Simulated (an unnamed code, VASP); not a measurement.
# NaNO2 in two plane-wave programs

Wanted: the spread between two codes on one cell, functional and k mesh. The structure shown is the end of the unnamed-code relaxation below.

Program: the unnamed code. Level of theory: plane waves, with VASP 6.6.1 beside it; single point at PBE. Results are calculated unless marked as measured.

### 1. The starting structure

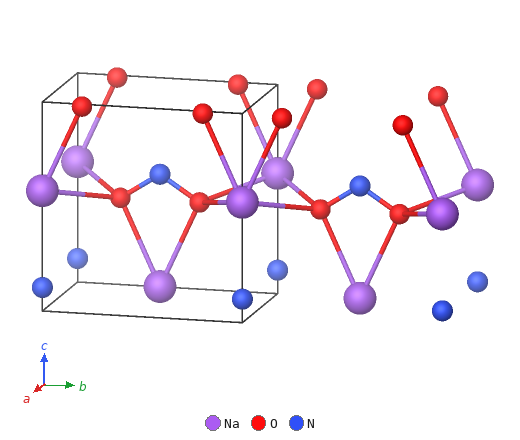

The starting structure, seen slightly off an axis (sodium purple, oxygen red, nitrogen blue). 1×2×1 cells are drawn. This picture shows the conventional cell, with its axes. Bonds to atoms that aren't drawn are left out. Some periodic images of atoms are drawn too.

### 2. The unnamed code: relaxation, PBE

The unnamed code runs on its default PAW (the set named soft_2) files.

This run makes the geometry at which the two programs are then compared.

input.yaml reads:

```yaml
crystal:
  lattice:
    - [-1.775, 2.685, 2.78]
    - [1.775, -2.685, 2.78]
    - [1.775, 2.685, -2.78]
  atoms:
    - { symbol: Na, position: [0.583, 0.583, 0.0] }
    - { symbol: O, position: [0.806, 0.0, 0.806] }
    - { symbol: O, position: [0.194, 0.0, 0.194] }
    - { symbol: "N", position: [0.083, 0.083, 0.0] }
kpoints:
  mp_grid: { grid: [6, 6, 6] }
scf:
  occupations: { method: fixed }
hamiltonian:
  xc: pbe
relax:
  f_tol: 0.01
  max_steps: 90
output:
  forces: true
```

The run is started by

```console
$ dft run input.yaml --threads 4 --pin off --max-ram 8192MiB --backend cpu --events-out ev --progress --plain --runs-dir out
```

Numbers of over 12 decimals in the logs are rounded to 6 here.

Output:

```text
Engine: dft, aarch64-unknown-linux-gnu
Pseudopotentials: kind: paw
Pseudopotential: Na, paw, valence charge 9, recommended cutoff 420 eV (normal), Na.paw
Pseudopotential: O, paw, valence charge 6, recommended cutoff 420 eV (normal), O.paw
Pseudopotential: N, paw, valence charge 5, recommended cutoff 420 eV (normal), N.paw
Functional definition: PBE
  parameter kappa = 0.804
  parameter beta = 0.066725
  exchange = pbe_x(kappa = kappa, mu = beta*pi^2/3)
  correlation = pbe_c(beta = beta)
Crystal: 4 atoms, lattice volume = 52.997 Å³
Basis set: ecut = 420 eV, 1005 PW (Γ), exchange–correlation on 60×60×60 points (8 copies of the dense FFT grid, shifted against one another)
Bands: 17, of which v1, the nominal top of the filled ones, is band 13 counted from 1 (12 counted from 0)
Symmetry: 4 space group operations
Space group: Imm2 (ITA 44), of the structure as read, at distance tolerance 3.8e-5 Å
k-points: 46 of 216 (time reversal used)
Non-local potential: Na, projectors of the file, l = 0: 3, l = 1: 2, l = 2: 1
Non-local potential: O, projectors of the file, l = 0: 2, l = 1: 2, l = 2: 1
Non-local potential: N, projectors of the file, l = 0: 2, l = 1: 2, l = 2: 1
PAW form: soft (Blöchl's): semilocal exchange-correlation on the pseudo side does not see the compensation charge
PAW one-centre angular grid: Na, 110 points (default); XC on 64 Gauss nodes
PAW one-centre angular grid: O, 110 points (default); XC on 64 Gauss nodes
PAW one-centre angular grid: N, 110 points (default); XC on 64 Gauss nodes
Initial density: superposition of atomic densities (neutral atoms: chi_scale 0, normalization atom), corrected by the library's trained network
Initial wavefunctions: pseudopotential atomic-orbital guess
Functional: x = pbe(κ = 0.804, μ = 0.219515), c = pbe(β = 0.066725)
SCF iter   1: F=—  HF=-3002.114695 eV  |F-HF|=—  |Δ(HF+E_count)|=         —  Δρ=5.78e-3  dr2=1.09e-2  ethr=1.77e-3  ⟨swp⟩=4.3  Hψ=3571  notcnv=0  defer=86
preconditioner: auto → none  [insulator: Δε(μ)=1.888 eV  Ē_g=19.116 eV  n_scr=16 (ndim 8)  ℏωp=23.9 eV  f_vac=0.162  ε∞_Penn≈2.6]
SCF iter   2: F=—  HF=-3002.115665 eV  |F-HF|=—  |Δ(HF+E_count)|=   9.70e-4  Δρ=2.55e-3  dr2=1.36e-3  ethr=4.21e-5  ⟨swp⟩=2.1  Hψ=1519  notcnv=0  defer=92
SCF iter   3: F=—  HF=-3002.116569 eV  |F-HF|=—  |Δ(HF+E_count)|=   9.04e-4  Δρ=1.05e-3  dr2=2.88e-4  ethr=5.22e-6  ⟨swp⟩=2.0  Hψ=1372  notcnv=0  defer=92
SCF iter   4: F=—  HF=-3002.116907 eV  |F-HF|=—  |Δ(HF+E_count)|=   3.37e-4  Δρ=3.92e-4  dr2=6.56e-5  ethr=1.11e-6  ⟨swp⟩=2.0  Hψ=1426  notcnv=0  defer=92
iter 5 did not close the SCF: its close was put off for the readings that it lacked (scf_convergence_deferred on its scf_iter line)
SCF iter   5: F=-3002.116904 eV  HF=-3002.116901 eV  |F-HF|=3.49e-6  |Δ(HF+E_count)|=   5.52e-6  Δρ=7.78e-5  dr2=1.59e-6  ethr=2.52e-7  ⟨swp⟩=2.0  Hψ=1334  notcnv=0  defer=92
SCF iter   6: F=-3002.116905 eV  HF=-3002.116905 eV  |F-HF|=2.75e-8  |Δ(HF+E_count)|=   4.07e-6  Δρ=1.45e-5  dr2=6.91e-8  ethr=6.13e-9  ⟨swp⟩=3.0  Hψ=3092  notcnv=0
SCF 1 converged in 6 iterations: F = -3002.116905 eV  dr2 = 6.91e-8
  greatest PAW one-centre occupation: 0.999 electrons in one spin orbital (limit 2), on the Na atom at site 0 (counted from 0), in its partial waves of l = 0
relax step   1: F+E_penalty+E_count = -3002.11690509 eV  Δ(F+E_penalty+E_count) = +0.000e0 eV  max|allowed force component| = 1.480e1 eV/Å  Δτ_max = 0.0000 Å  (6 SCF iters, dr2 threshold 2.50e-6 eV, accepted)
[...]
relax step   2: F+E_penalty+E_count = -3003.53131823 eV  Δ(F+E_penalty+E_count) = -1.414e0 eV  max|allowed force component| = 5.944e0 eV/Å  Δτ_max = 0.0876 Å  (6 SCF iters, dr2 threshold 1.00e-4 eV, accepted)
[...]
relax step   3: F+E_penalty+E_count = -3003.86408733 eV  Δ(F+E_penalty+E_count) = -3.328e-1 eV  max|allowed force component| = 3.640e-1 eV/Å  Δτ_max = 0.0985 Å  (6 SCF iters, dr2 threshold 1.00e-4 eV, accepted)
[...]
relax step   4: F+E_penalty+E_count = -3003.87130310 eV  Δ(F+E_penalty+E_count) = -7.216e-3 eV  max|allowed force component| = 1.120e-1 eV/Å  Δτ_max = 0.0278 Å  (5 SCF iters, dr2 threshold 8.28e-6 eV, accepted)
[...]
relax step   5: F+E_penalty+E_count = -3003.87430237 eV  Δ(F+E_penalty+E_count) = -2.999e-3 eV  max|allowed force component| = 2.727e-2 eV/Å  Δτ_max = 0.0345 Å  (6 SCF iters, dr2 threshold 7.84e-7 eV, accepted)
[...]
relax step   6: F+E_penalty+E_count = -3003.87432443 eV  Δ(F+E_penalty+E_count) = -2.206e-5 eV  max|allowed force component| = 6.387e-3 eV/Å  Δτ_max = 0.0019 Å  (4 SCF iters, accepted)
SCF converged after 4 iterations
Free energy (F): -3003.874324 eV
Harris-Foulkes:  -3003.874324 eV  (|F-HF|=9.46e-9)
Internal energy: -3003.874324 eV  (E = F + TS)
E sigma→0 (E₀):  -3003.874324 eV
Fermi energy:    2.144470 eV
--- Per-component energies (eV) ---
  E_band       = -321.703264
  E_kinetic    = 598.784806
  E_local      = -2428.133809  (includes V_loc(G=0)·N_el)
  E_nonlocal   = 258.127030
  E_hartree    = 845.306288
  E_xc         = -244.469488
  E_vxc        = -311.645617  (∫ρ·V_xc dr)
  E_paw        = -705.747042  (= ΣΔE_a)
  E_vpaw       = -129.453731  (= ΣTr[D̂ρ^β])
  E_aug_tail   = 0.004897  (compensation charges beyond the density's cutoff)
  E_ewald      = -1327.747006
  E_smearing   = -0.000000  (= −TS)
  E_closure    = 0.000000  (closes the sum)
  Σ components = -3003.874324   (vs F -3003.874324, Δ=0.00e0)
--- Forces (eV/Å), atoms counted from 1 ---
  atom   1  Na     0.00000000     0.00000000     0.00011515
  atom   2  O      0.00000000    -0.00638744    -0.00152586
  atom   3  O      0.00000000     0.00638744    -0.00152586
  atom   4  N      0.00000000     0.00000000     0.00318526
  max |Σ_I F_I| component: 2.49e-4 eV/Å
--- Relaxed structure (6 steps of the walk, 6 accepted, 0 SCFs on fresh bases) ---
  F+E_penalty+E_count = -3003.87432443 eV   max|allowed force component| = 6.387e-3 eV/Å
  atoms:
    - { symbol: Na, position: [0.575595, 0.575595, -1.5899612864661726e-19] }
    - { symbol: O, position: [0.791090, -0.011064, 0.802154] }
    - { symbol: O, position: [0.186781, -0.011064, 0.197846] }
    - { symbol: N, position: [0.112534, 0.112534, -1.5899612864661726e-19] }
```

It took 3.9 s on 4 threads of Arm Neoverse V2, shared host; peak memory 0.35 GiB.

The column dr2 measures how far the density is from self-consistency, as an energy; F and HF (Harris–Foulkes) agree once it is small.

### 3. VASP: single point, PBE

The same cell, functional and mesh now go to VASP, with its own data sets and cutoff.

Lines of VASP's logs that name or quote its potential files are left out.

INCAR reads:

```
SYSTEM = NaNO2
PREC = Accurate
ENCUT = 520
EDIFF = 1E-06
NELM = 100
ISMEAR = 0
SIGMA = 0.01
LREAL = .FALSE.
ALGO = Normal
GGA = PE
NBANDS = 18
LORBIT = 11
LWAVE = .FALSE.
LCHARG = .FALSE.
KPAR = 2
ISIF = 2
```

POSCAR reads:

```
NaNO2
1.0
   -1.7750000000      2.6850000000      2.7800000000
    1.7750000000     -2.6850000000      2.7800000000
    1.7750000000      2.6850000000     -2.7800000000
Na O N
1 2 1
Direct
    0.5755949149      0.5755949149      0.0000000000
    0.7910898988      0.9889355500      0.8021543488
    0.1867812013      0.9889355500      0.1978456512
    0.1125339850      0.1125339850      0.0000000000
```

KPOINTS reads:

```
Automatic mesh
0
Gamma
6 6 6
0 0 0
```

Potentials, in the order of the species: Na_pv, O and N (PBE family, release 64).

The run is started by

```console
$ mpirun -np 2 vasp_std
```

Output:

```text
[banner, memory and clock lines left out]
running    2 mpi-ranks, on    1 nodes
 distrk:  each k-point on    1 cores,    2 groups
 distr:  one band on    1 cores,    1 groups

 POSCAR found type information on POSCAR NaO N
 POSCAR found :  3 types and       4 ions
 LDA part: xc-table for (Slater+PW92), standard interpolation
 POSCAR, INCAR and KPOINTS ok, starting setup
 FFT: planning ... GRIDC
 FFT: planning ... GRID_SOFT
 FFT: planning ... GRID
 WAVECAR not read
 entering main loop
       N       E                     dE             d eps       ncg     rms          rms(c)
DAV:   1     0.210871920801E+03    0.21087E+03   -0.13028E+04  1660   0.145E+03
DAV:   2    -0.742459231750E+01   -0.21830E+03   -0.20993E+03  1956   0.381E+02
DAV:   3    -0.244994762768E+02   -0.17075E+02   -0.16987E+02  1924   0.110E+02
DAV:   4    -0.247996565427E+02   -0.30018E+00   -0.29958E+00  2392   0.154E+01
DAV:   5    -0.248034902058E+02   -0.38337E-02   -0.38277E-02  2074   0.170E+00    0.101E+01
DAV:   6    -0.231996824681E+02    0.16038E+01   -0.80922E+00  1814   0.228E+01    0.435E+00
DAV:   7    -0.230781712278E+02    0.12151E+00   -0.64886E-01  2274   0.673E+00    0.251E+00
DAV:   8    -0.230595832927E+02    0.18588E-01   -0.18416E-01  1936   0.312E+00    0.734E-01
DAV:   9    -0.230598293359E+02   -0.24604E-03   -0.22380E-02  2136   0.144E+00    0.317E-01
DAV:  10    -0.230605104665E+02   -0.68113E-03   -0.42955E-03  1806   0.628E-01    0.608E-02
DAV:  11    -0.230606844259E+02   -0.17396E-03   -0.46041E-04  1892   0.183E-01    0.228E-02
DAV:  12    -0.230607196375E+02   -0.35212E-04   -0.46423E-05  2002   0.573E-02    0.835E-03
DAV:  13    -0.230607258060E+02   -0.61685E-05   -0.81625E-06  1978   0.247E-02    0.338E-03
DAV:  14    -0.230607267300E+02   -0.92399E-06   -0.94720E-07  1540   0.831E-03
   1 F= -.23060727E+02 E0= -.23060727E+02  d E =-.170563E-31
```

Parts of OUTCAR (step 3):

```text
ion  position               nearest neighbor table
   1  0.576  0.576  0.000-
   2  0.791  0.989  0.802-   4 1.27
   3  0.187  0.989  0.198-   4 1.27
   4  0.113  0.113  0.000-   2 1.27   3 1.27

  LATTYP: Found a body centered orthorhombic cell.
 ALAT       =     3.5500000000
 B/A-ratio  =     1.5126760563
 C/A-ratio  =     1.5661971831

 Subroutine GETGRP returns: Found  4 space group operations
 (whereof  4 operations were pure point group operations)

The static configuration has the point symmetry C_2v.

 Found     46 irreducible k-points:

   k-points           NKPTS =     46   k-points in BZ     NKDIM =     46   number of bands    NBANDS=     18

   dimension x,y,z NGX =    32 NGY =   32 NGZ =   32
   dimension x,y,z NGXF=    64 NGYF=   64 NGZF=   64

   ENCUT  =  520.0 eV  38.22 Ry    6.18 a.u.   7.91  7.91  7.91*2*pi/ulx,y,z

   NELECT =      24.0000    total number of electrons

 k-points in reciprocal lattice and weights: Automatic mesh
   0.00000000  0.00000000  0.00000000       0.005
   0.16666667  0.00000000  0.00000000       0.019
   0.33333333  0.00000000  0.00000000       0.019
   0.50000000  0.00000000  0.00000000       0.009
  -0.00000000  0.16666667  0.00000000       0.019
   0.16666667  0.16666667  0.00000000       0.037
   0.33333333  0.16666667  0.00000000       0.037
   0.50000000  0.16666667  0.00000000       0.037
  -0.33333333  0.16666667  0.00000000       0.037
[...]
-0.33333333 -0.33333333  0.33333333       0.009
   0.50000000  0.50000000  0.50000000       0.005

 average (electrostatic) potential at core
       1 -47.3067       2 -75.4505       3 -75.4505       4 -71.2345

 E-fermi :  -0.0459

 k-point     1 :       0.0000    0.0000    0.0000
  band No.  band energies     occupation
    ...
      8      -6.1985      2.00000
      9      -5.9287      2.00000
     10      -2.1063      2.00000
     11      -1.2836      2.00000
     12      -0.6201      2.00000
     13       2.7065      0.00000
     14       6.0614      0.00000
     15      10.2739      0.00000
     16      12.1283      0.00000
     17      12.3196      0.00000
    ...

 k-point     2 :       0.1667    0.0000    0.0000
  band No.  band energies     occupation
    ...
      8      -6.0375      2.00000
      9      -5.9641      2.00000
     10      -2.0742      2.00000
     11      -1.3851      2.00000
     12      -0.5162      2.00000
     13       2.7753      0.00000
     14       6.2648      0.00000
     15      10.1545      0.00000
     16      11.3108      0.00000
     17      12.3276      0.00000
    ...

 k-point     3 :       0.3333    0.0000    0.0000
  band No.  band energies     occupation
    ...
      8      -6.0326      2.00000
      9      -5.8549      2.00000
     10      -2.0135      2.00000
     11      -1.5222      2.00000
     12      -0.3434      2.00000
     13       2.9189      0.00000
     14       6.8141      0.00000
     15       9.1669      0.00000
     16      10.7605      0.00000
     17      12.3512      0.00000
    ...

  Total        0.4423150      1.4222403      0.6328356      0.0000000      0.0000000      0.0000000
  in kB       13.3719510     42.9967981     19.1317212      0.0000000      0.0000000      0.0000000
  external PRESSURE =      25.1668234 kB  Pullay stress =       0.0000000 kB

  energy-cutoff  :      520.00
  volume of cell :       53.00
      direct lattice vectors                 reciprocal lattice vectors
    -1.775000000  2.685000000  2.780000000     0.000000000  0.186219739  0.179856115
     1.775000000 -2.685000000  2.780000000     0.281690141  0.000000000  0.179856115
     1.775000000  2.685000000 -2.780000000     0.281690141  0.186219739  0.000000000

 POSITION                                       TOTAL-FORCE (eV/Angst)
 -----------------------------------------------------------------------------------
      0.00000      0.00000      3.20031         0.000000      0.000000     -0.009776
      1.77500      1.62257      2.71848        -0.000000     -0.364360     -0.183856
      1.77500     -1.62257      2.71848         0.000000      0.364360     -0.183856
      0.00000      0.00000      0.62569        -0.000000      0.000000      0.377488
 -----------------------------------------------------------------------------------
    total drift:                               -0.000006     -0.000010     -0.000010

  FREE ENERGIE OF THE ION-ELECTRON SYSTEM (eV)
  ---------------------------------------------------
  free  energy   TOTEN  =       -23.0607267300 eV

  energy  without entropy=      -23.0607267300  energy(sigma->0) =      -23.06072673

 total charge
# of ion       s       p       d       tot
------------------------------------------
    1        0.043   5.982   0.000   6.025
    2        1.588   3.497   0.000   5.085
    3        1.588   3.497   0.000   5.085
    4        1.296   2.428   0.000   3.725
--------------------------------------------------
tot          4.515  15.406   0.000  19.921

[... 3 further parts left out ...]
```

The run ends at a pressure of 2.52 GPa, with forces up to 0.41 eV/Å.

### 4. Comparison

Known differences besides the PAW data sets themselves: fixed occupations in the unnamed code, narrow Gaussian smearing in VASP; the data sets hold 26 valence electrons in the unnamed code (default PAW (the set named soft_2) files) and 24 in VASP; the cutoff is 420 eV in the unnamed code and 520 eV in VASP; VASP leaves aspherical gradient terms in its spheres out (LASPH is not set), the unnamed code keeps them. Total energies have different zeros and are not compared.

Both answers:

| quantity | unnamed code | VASP | difference |
| --- | --- | --- | --- |
| gap on the k mesh (eV) | 2.501 | 2.462 | +0.039 |

Forces (eV/Å; atoms numbered as in POSCAR):

| atom | unnamed code x, y, z | VASP x, y, z |
| --- | --- | --- |
| Na1 | 0.000, 0.000, 0.000 | 0.000, 0.000, -0.010 |
| O2 | 0.000, -0.006, -0.002 | 0.000, -0.364, -0.184 |
| O3 | 0.000, 0.006, -0.002 | 0.000, 0.364, -0.184 |
| N4 | 0.000, 0.000, 0.003 | 0.000, 0.000, 0.377 |

The forces differ by 196 meV/Å r.m.s., which is 98.6 % of the r.m.s. force of 0.20 eV/Å (both taken over all components).

### 5. Looking for the cause

The difference is large enough to ask for its cause, so further runs change the set-up of one program at a time, as the table lists.

| run | r.m.s. force difference (meV/Å) |
| --- | --- |
| as above | 196 |
| VASP with the data sets Na_sv_GW, O_GW and N_GW and a cutoff of 680 eV | 101 |
| VASP with the data sets Na_pv, O_h and N_h and a cutoff of 1230 eV | 15 |

### 6. Results

```json
{
  "r.m.s. force difference (single point, PBE)": "196 meV/Å"
}
```

In words: The r.m.s. force difference is 196 meV/Å (single point, PBE), beyond the 12 meV/Å picked in this series as the mark of a large difference. For single point, PBE: with VASP with the data sets Na_pv, O_h and N_h and a cutoff of 1230 eV the r.m.s. force difference shrinks in size, from 196 to 15 meV/Å. How closely two codes agree says nothing of how well the functional describes the real material.

[Lines on the potential files, build, host, timing and source positions are cut from VASP's logs without a mark.]

[Logs are printed without paths, hosts, clocks, repeated set-up lines and the standing remarks that a program may print on its own settings, such as how far it seeks lower states.]

[Hosts, paths, dates, database ids (printed as entryN), source tags and the programs' standing remarks are cut or masked in the printed files.]
